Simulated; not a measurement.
# TlBi2 (P6/mmm): from the first guess to the electronic structure

What volume does TlBi2 (P6/mmm) take, and is it a metal or an insulator at this level? The pressure is brought towards zero step by step, and the electronic structure follows.

Method: DFT r²SCAN, scalar-relativistic, plane waves, PAW (the target; the first runs use scalar-relativistic PBE).

2 further runs of the same task are left out: 1 that didn't finish, 1 set aside as unsound or not needed. Runs told in other sessions of the task aren't counted.

**Measured values to compare with.**

Bismuth forms honeycomb layers with thallium between them, and the Bi–Bi distances within and between layers are nearly equal, which the source takes as a sign of three-dimensional character [1]. Rietveld refinement of powder X-ray data gives $a = 5.68 \pm 0.02$ Å and $c = 3.37 \pm 0.01$ Å [1].

The polycrystals were made with excess Tl to offset losses, annealed at 210 °C and quenched [1]. They are metallic, with a resistivity of about 103.7 $\mu\Omega$ cm at 300 K, of which about 40 $\mu\Omega$ cm is residual [1]. Bulk superconductivity sets in at 6.2 K [1].

With superconductivity suppressed at 2 T, the specific heat below 4 K gives a Sommerfeld coefficient of 8.63 mJ/(mol K$^2$) and a Debye temperature of 104 K, against 83 K from resistivity [1]. The electron–phonon coupling, $\lambda = 1.38$, is derived from the transition temperature and specific-heat jump, with $\mu^* = 0.121$ adopted from earlier work [1]. Taken at face value, it puts the measured Sommerfeld coefficient at about 2.4 times the bare band value.

Sources

[1] "Superconductivity in TlBi$_2$ with a large Kadowaki-Woods ratio" (2022, arXiv:2204.04863)

Compared below:

From “Superconductivity in TlBi2 with a large Kadowaki-Woods ratio”, 2022, arxiv:2204.04863, for a powder of TlBi2: lattice constant a 5.68 ± 0.02 Å; lattice constant c 3.37 ± 0.01 Å.

How close the calculation comes is told below.

**1. The structure to begin with**

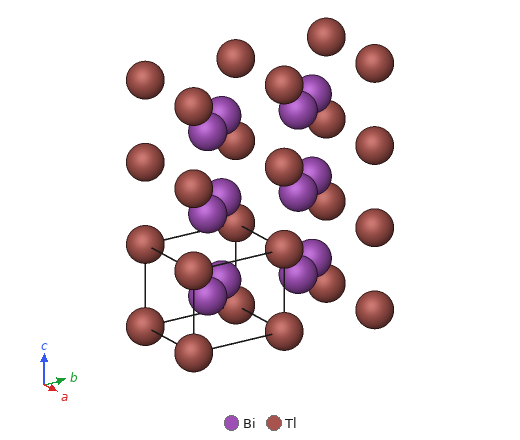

The starting structure, seen slightly off an axis (bismuth purple, thallium brown). 1×2×3 cells are drawn. Atoms on the faces are drawn again on the opposite ones.

Coordinates:

```
CELL_PARAMETERS angstrom
5.70866 0.00000 0.00000
-2.85433 4.94385 0.00000
0.00000 0.00000 3.39376
ATOMIC_POSITIONS crystal
Bi 0.66667 0.33333 0.50000
Bi 0.33333 0.66667 0.50000
Tl 0.00000 0.00000 0.00000
```

**2. Full relaxation (PBE, 4×4×6 mesh)**

The input, input.yaml:

```yaml
crystal:
  lattice:
    - [5.7086645028, 0.0, 0.0]
    - [-2.8543322514, 4.9438484811, 0.0]
    - [0.0, 0.0, 3.39375558]
  atoms:
    - { symbol: Bi, position: [0.6666666667, 0.3333333333, 0.5] }
    - { symbol: Bi, position: [0.3333333333, 0.6666666667, 0.5] }
    - { symbol: Tl, position: [0.0, 0.0, 0.0] }
basis:
  ecutwfc: 420
  ecutrho_ratio: 4
kpoints:
  mp_grid: { grid: [4, 4, 6] }
hamiltonian:
  xc: pbe
scf:
  occupations: { method: gaussian, width: 0.05 }
output:
  forces: true
  stress: true
  eigenvalues: true
relax:
  f_tol: 0.03
  max_steps: 60
  cell: { stress_tol: 0.3 }
```

Started as:

```bash
dft run input.yaml --threads 4 --pin off --max-ram 7168MiB --backend cpu --events-out ev --progress --plain --runs-dir out
```

What it wrote, shortened:

```text
Warning: RAYON_NUM_THREADS=4 ignored (pool sized by the plan → 4); use --threads N
[...]
Pseudopotentials: kind: paw
Pseudopotential: Bi, paw, valence charge 15, recommended cutoff 420 eV (normal), Bi.paw
Pseudopotential: Tl, paw, valence charge 13, recommended cutoff 420 eV (normal), Tl.paw
Functional definition: PBE
[...]
Crystal: 3 atoms, lattice volume = 95.781 Å³
Basis set: ecut = 420 eV, 1883 PW (Γ), exchange–correlation on 80×80×48 points (8 copies of the dense FFT grid, shifted against one another)
Bands: 26, of which v1, the nominal top of the filled ones, is band 22 counted from 1 (21 counted from 0)
Symmetry: 24 space group operations
Space group: P6/mmm (ITA 191), of the structure as read, at distance tolerance 4.6e-5 Å
k-points: 16 of 96
[...]
SCF iter   1: F=—  HF=-36237.113006 eV  |F-HF|=—  |Δ(HF+E_count)|=         —  Δρ=1.82e-3  dr2=1.17e-2  ethr=1.77e-3  ⟨swp⟩=6.3  Hψ=1902  notcnv=0
[...]
relax step   1: F+E_penalty+E_count = -36237.10744266 eV  Δ(F+E_penalty+E_count) = +0.000e0 eV  max|allowed force component| = 1.480e-16 eV/Å  Δτ_max = 0.0000 Å  P = +1.234 GPa  Ω = 95.781 Å³  (6 SCF iters, dr2 threshold 1.00e-7 eV, accepted)
[...]
relax step   2: F+E_penalty+E_count = -36237.11871763 eV  Δ(F+E_penalty+E_count) = -1.127e-2 eV  max|allowed force component| = 1.480e-16 eV/Å  Δτ_max = 0.0000 Å  P = -0.143 GPa  Ω = 98.963 Å³  energy of the carried Pulay correction = -7.006e-4 eV  (5 SCF iters, dr2 threshold 3.00e-7 eV, accepted)
[...]
relax step   3: F+E_penalty+E_count = -36237.11940073 eV  Δ(F+E_penalty+E_count) = -6.831e-4 eV  max|allowed force component| = 1.480e-16 eV/Å  Δτ_max = 0.0000 Å  P = -0.147 GPa  Ω = 98.963 Å³  stress off target by 1.99e-1 GPa  SCF on the basis re-selected at this cell (its energy is not [...]
SCF converged after 4 iterations
Free energy (F): -36237.119401 eV
[...]
E sigma→0 (E₀):  -36237.118069 eV
Entropy (-TS):   -0.002664 eV (-0.888 meV/atom)
Fermi energy:    10.180357 eV
[...]
--- Forces (eV/Å), atoms counted from 1 ---
  atom   1  Bi     0.00000000    -0.00000000     0.00000000
  atom   2  Bi     0.00000000     0.00000000     0.00000000
  atom   3  Tl     0.00000000    -0.00000000     0.00000000
[...]
--- Stress (GPa, compression-positive) ---
       -0.198866      -0.000000       0.000000
        0.000000      -0.198866       0.000000
        0.000000       0.000000      -0.042400
  P = ⅓ Tr σ = -0.1467 GPa (-1.467 kbar)
--- Band table (eV; the first three rows and the last of 16) ---
[... band rows left out ...]
[...]
--- Relaxed structure (2 steps of the walk, 2 accepted, 1 SCFs on fresh bases) ---
  F+E_penalty+E_count = -36237.11940073 eV   max|allowed force component| = 1.480e-16 eV/Å   (the final SCF, on the basis selected at the relaxed cell)
  cell:  # Å, volume = 98.9631 Å³
    - [5.751995890014474, 0.0, 0.0]
    - [-2.875997945007237, 4.981374563216216, 0.0]
    - [0.0, 0.0, 3.4538671183351446]
  atoms:
    - { symbol: Bi, position: [0.6666666666666666, 0.3333333333333333, 0.5] }
    - { symbol: Bi, position: [0.3333333333333333, 0.6666666666666666, 0.5] }
    - { symbol: Tl, position: [-3.964973984473351e-35, -4.328454176153393e-36, 0.0] }
```

Wall time 2.2 s (4 threads of Arm Neoverse V2, shared host); peak memory 0.4 GiB.

How the relaxation went:

```tsv
step	energy from step 1 (meV/atom)	largest force component (eV/Å)	pressure (GPa)	volume (Å³/atom)
1	0.0	0.000	1.23	31.927
2	-3.8	0.000	-0.14	32.988
3	-4.0	0.000	-0.15	32.988
```

Step 1 is the start. Step 3 repeats the geometry before it on a plane-wave basis chosen anew for the final cell, which shifts the energy by -0.2 meV/atom. The run keeps the 24 symmetry operations that it found, so it can't reach a distortion that breaks them.

This gives: volume 32.988 Å³/atom, pressure -0.15 GPa, metallic.

**3. First run at r²SCAN**

The input, input.yaml:

```yaml
crystal:
  lattice:
    - [5.75199589, 0.0, 0.0]
    - [-2.875997945, 4.9813745632, 0.0]
    - [0.0, 0.0, 3.4538671183]
  atoms:
    - { symbol: Bi, position: [0.6666666667, 0.3333333333, 0.5] }
    - { symbol: Bi, position: [0.3333333333, 0.6666666667, 0.5] }
    - { symbol: Tl, position: [0.0, 0.0, 0.0] }
basis:
  ecutwfc: 500
  ecutrho_ratio: 4
kpoints:
  mp_grid: { grid: [8, 8, 10] }
hamiltonian:
  xc: r2scan
scf:
  occupations: { method: gaussian, width: 0.05 }
output:
  forces: true
  stress: true
  eigenvalues: true
relax:
  f_tol: 0.02
  max_steps: 40
  cell: { stress_tol: 0.2, fix: [volume] }
```

Started as:

```bash
dft run input.yaml --threads 4 --pin off --max-ram 7168MiB --backend cpu --events-out ev --progress --plain --runs-dir out
```

What it wrote, shortened:

```text
Warning: RAYON_NUM_THREADS=4 ignored (pool sized by the plan → 4); use --threads N
[...]
[... 1 set-up line as earlier in the session ...]
Pseudopotential: Bi, paw, valence charge 15, recommended cutoff 500 eV (meta_gga), Bi.paw
Pseudopotential: Tl, paw, valence charge 13, recommended cutoff 500 eV (meta_gga), Tl.paw
Functional definition: r2SCAN
[...]
Crystal: 3 atoms, lattice volume = 98.963 Å³
Basis set: ecut = 500 eV, 2545 PW (Γ), exchange–correlation on 180×180×108 points (64 copies of the dense FFT grid, shifted against one another)
Bands: 26, of which v1, the nominal top of the filled ones, is band 22 counted from 1 (21 counted from 0)
[... 2 set-up lines as earlier in the session ...]
k-points: 60 of 640
[...]
  atom   2  Bi    -0.00000000     0.00000000     0.00000000
  atom   3  Tl     0.00000000     0.00000000     0.00000000
[...]
--- Stress (GPa, compression-positive) ---
       -1.270730      -0.000000       0.000000
        0.000000      -1.270730       0.000000
        0.000000       0.000000      -1.280282
  P = ⅓ Tr σ = -1.2739 GPa (-12.739 kbar)
--- Band table (eV; the first three rows and the last of 60) ---
[... band rows left out ...]
[...]
--- Relaxed structure (2 steps of the walk, 2 accepted, 1 SCFs on fresh bases) ---
  F+E_penalty+E_count = -36280.61602187 eV   max|allowed force component| = 5.921e-16 eV/Å   (the final SCF, on the basis selected at the relaxed cell)
  cell:  # Å, volume = 98.9631 Å³
    - [5.743019259819527, 0.0, 0.0]
    - [-2.8715096299097636, 4.973600573427015, 0.0]
    - [0.0, 0.0, 3.464672695256197]
  atoms:
    - { symbol: Bi, position: [0.6666666666666666, 0.3333333333333333, 0.49999999999999994] }
    - { symbol: Bi, position: [0.3333333333333333, 0.6666666666666666, 0.49999999999999994] }
    - { symbol: Tl, position: [5.952499831653538e-35, 0.0, 0.0] }
```

Wall time 17 s (4 threads of Arm Neoverse V2, shared host); peak memory 0.73 GiB.

How the relaxation went:

```tsv
step	energy from step 1 (meV/atom)	largest force component (eV/Å)	pressure (GPa)	volume (Å³/atom)
1	0.0	0.000	-1.28	32.988
2	-0.1	0.000	-1.27	32.988
3	-0.1	0.000	-1.27	32.988
```

Step 1 is the start. Step 3 repeats the geometry before it on a plane-wave basis chosen anew for the final cell, which leaves the energy as it was.

In short: volume 32.988 Å³/atom, pressure -1.27 GPa, a metal on this mesh.

**4. Next volume: 32.708 Å³/atom, shape and atoms relaxed**

input.yaml: that of step 3 with these lines changed.

```diff
@@ -2,5 +2,5 @@
   lattice:
-    - [5.75199589, 0.0, 0.0]
-    - [-2.875997945, 4.9813745632, 0.0]
-    - [0.0, 0.0, 3.4538671183]
+    - [5.7267149918, 0.0, 0.0]
+    - [-2.8633574959, 4.9594806631, 0.0]
+    - [0.0, 0.0, 3.4548365882]
   atoms:
@@ -23,4 +23,4 @@
 relax:
-  f_tol: 0.02
+  f_tol: 0.01
   max_steps: 40
-  cell: { stress_tol: 0.2, fix: [volume] }
+  cell: { stress_tol: 0.1, fix: [volume] }
```

Started as:

```bash
dft run input.yaml --threads 4 --pin off --max-ram 7168MiB --backend cpu --events-out ev --progress --plain --runs-dir out
```

What it wrote, shortened:

```text
Warning: RAYON_NUM_THREADS=4 ignored (pool sized by the plan → 4); use --threads N
[...]
[... 4 set-up lines as earlier in the session ...]
[...]
Crystal: 3 atoms, lattice volume = 98.123 Å³
Basis set: ecut = 500 eV, 2509 PW (Γ), exchange–correlation on 180×180×108 points (64 copies of the dense FFT grid, shifted against one another)
Bands: 26, of which v1, the nominal top of the filled ones, is band 22 counted from 1 (21 counted from 0)
[... 2 set-up lines as earlier in the session ...]
k-points: 60 of 640
[...]
  atom   1  Bi     0.00000000    -0.00000000    -0.00000000
  atom   2  Bi     0.00000000     0.00000000     0.00000000
  atom   3  Tl     0.00000000     0.00000000     0.00000000
[...]
--- Stress (GPa, compression-positive) ---
       -0.938151       0.000000      -0.000000
       -0.000000      -0.938151       0.000000
       -0.000000       0.000000      -0.978849
  P = ⅓ Tr σ = -0.9517 GPa (-9.517 kbar)
--- Band table (eV; the first three rows and the last of 60) ---
[... band rows left out ...]
[...]
--- Relaxed structure (1 steps of the walk, 1 accepted, 1 SCFs on fresh bases) ---
  F+E_penalty+E_count = -36280.62186659 eV   max|allowed force component| = 3.701e-16 eV/Å   (the final SCF, on the basis selected at the relaxed cell)
  cell:  # Å, volume = 98.1227 Å³
    - [5.726714991781528, 0.0, 0.0]
    - [-2.863357495890764, 4.959480663115996, 0.0]
    - [0.0, 0.0, 3.4548365882]
  atoms:
    - { symbol: Bi, position: [0.6666666666666667, 0.3333333333333334, 0.5000000000000001] }
    - { symbol: Bi, position: [0.3333333333333334, 0.6666666666666669, 0.5000000000000001] }
    - { symbol: Tl, position: [0.0, 0.0, 0.0] }
```

Wall time 12 s (4 threads of Arm Neoverse V2, shared host); peak memory 0.73 GiB.

Step by step:

```tsv
step	energy from step 1 (meV/atom)	largest force component (eV/Å)	pressure (GPa)	volume (Å³/atom)
1	0.0	0.000	-0.95	32.708
2	0.0	0.000	-0.95	32.708
```

Step 1 is the start. Step 2 repeats the geometry before it on a plane-wave basis chosen anew for the final cell, which leaves the energy as it was. The run keeps the 24 symmetry operations that it found, so it can't reach a distortion that breaks them.

This gives: volume 32.708 Å³/atom, pressure -0.95 GPa, metallic.

**5. Volume 31.950 Å³/atom, shape and atoms relaxed**

input.yaml: that of step 4 with these lines changed.

```diff
@@ -2,5 +2,5 @@
   lattice:
-    - [5.7267149918, 0.0, 0.0]
-    - [-2.8633574959, 4.9594806631, 0.0]
-    - [0.0, 0.0, 3.4548365882]
+    - [5.6821527951, 0.0, 0.0]
+    - [-2.8410763976, 4.9208886687, 0.0]
+    - [0.0, 0.0, 3.4279529197]
   atoms:
```

Started as:

```bash
dft run input.yaml --threads 4 --pin off --max-ram 7168MiB --backend cpu --events-out ev --progress --plain --runs-dir out
```

What it wrote, shortened:

```text
Warning: RAYON_NUM_THREADS=4 ignored (pool sized by the plan → 4); use --threads N
[...]
[... 4 set-up lines as earlier in the session ...]
[...]
Crystal: 3 atoms, lattice volume = 95.850 Å³
Basis set: ecut = 500 eV, 2395 PW (Γ), exchange–correlation on 180×180×100 points (64 copies of the dense FFT grid, shifted against one another)
Bands: 26, of which v1, the nominal top of the filled ones, is band 22 counted from 1 (21 counted from 0)
[... 2 set-up lines as earlier in the session ...]
k-points: 60 of 640
[...]
  atom   2  Bi     0.00000000     0.00000000     0.00000000
  atom   3  Tl    -0.00000000    -0.00000000     0.00000000
[...]
--- Stress (GPa, compression-positive) ---
        0.057378       0.000000      -0.000000
        0.000000       0.057378      -0.000000
       -0.000000      -0.000000      -0.071978
  P = ⅓ Tr σ = 0.0143 GPa (0.143 kbar)
--- Band table (eV; the first three rows and the last of 60) ---
[... band rows left out ...]
[...]
--- Relaxed structure (1 steps of the walk, 1 accepted, 1 SCFs on fresh bases) ---
  F+E_penalty+E_count = -36280.62868749 eV   max|allowed force component| = 2.961e-16 eV/Å   (the final SCF, on the basis selected at the relaxed cell)
  cell:  # Å, volume = 95.8498 Å³
    - [5.682152795076124, 2.8867444409453082e-11, 0.0]
    - [-2.841076397563062, 4.920888668706244, 0.0]
    - [0.0, 0.0, 3.4279529197]
  atoms:
    - { symbol: Bi, position: [0.6666666666666665, 0.3333333333333333, 0.49999999999999994] }
    - { symbol: Bi, position: [0.33333333333333326, 0.6666666666666665, 0.49999999999999994] }
    - { symbol: Tl, position: [0.0, 0.0, 0.0] }
```

Run time: 12 s. Hardware: 4 threads of Arm Neoverse V2, shared host; peak memory 0.71 GiB.

How the relaxation went:

```tsv
step	energy from step 1 (meV/atom)	largest force component (eV/Å)	pressure (GPa)	volume (Å³/atom)
1	0.0	0.000	0.01	31.950
2	0.0	0.000	0.01	31.950
```

Step 1 is the start. Step 2 repeats the geometry before it on a plane-wave basis chosen anew for the final cell, which leaves the energy as it was.

Result: volume 31.950 Å³/atom, pressure 0.01 GPa, metallic.

**6. Pressure against volume so far**

```tsv
step	level	mesh	relaxed	volume (Å³/atom)	pressure (GPa)
2	PBE	4×4×6	all	32.988	-0.15
3	r²SCAN	8×8×10	shape, atoms	32.988	-1.27
4	r²SCAN	8×8×10	shape, atoms	32.708	-0.95
5	r²SCAN	8×8×10	shape, atoms	31.950	0.01
```

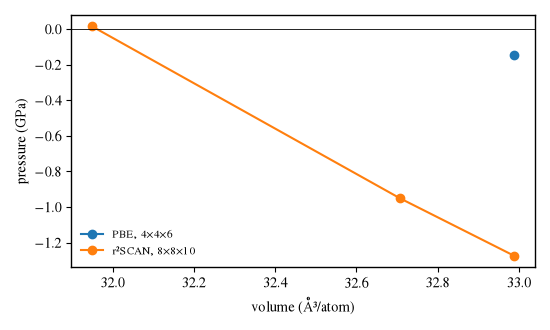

Pressure against volume, run by run.

(Continued in part 2 of 2.)
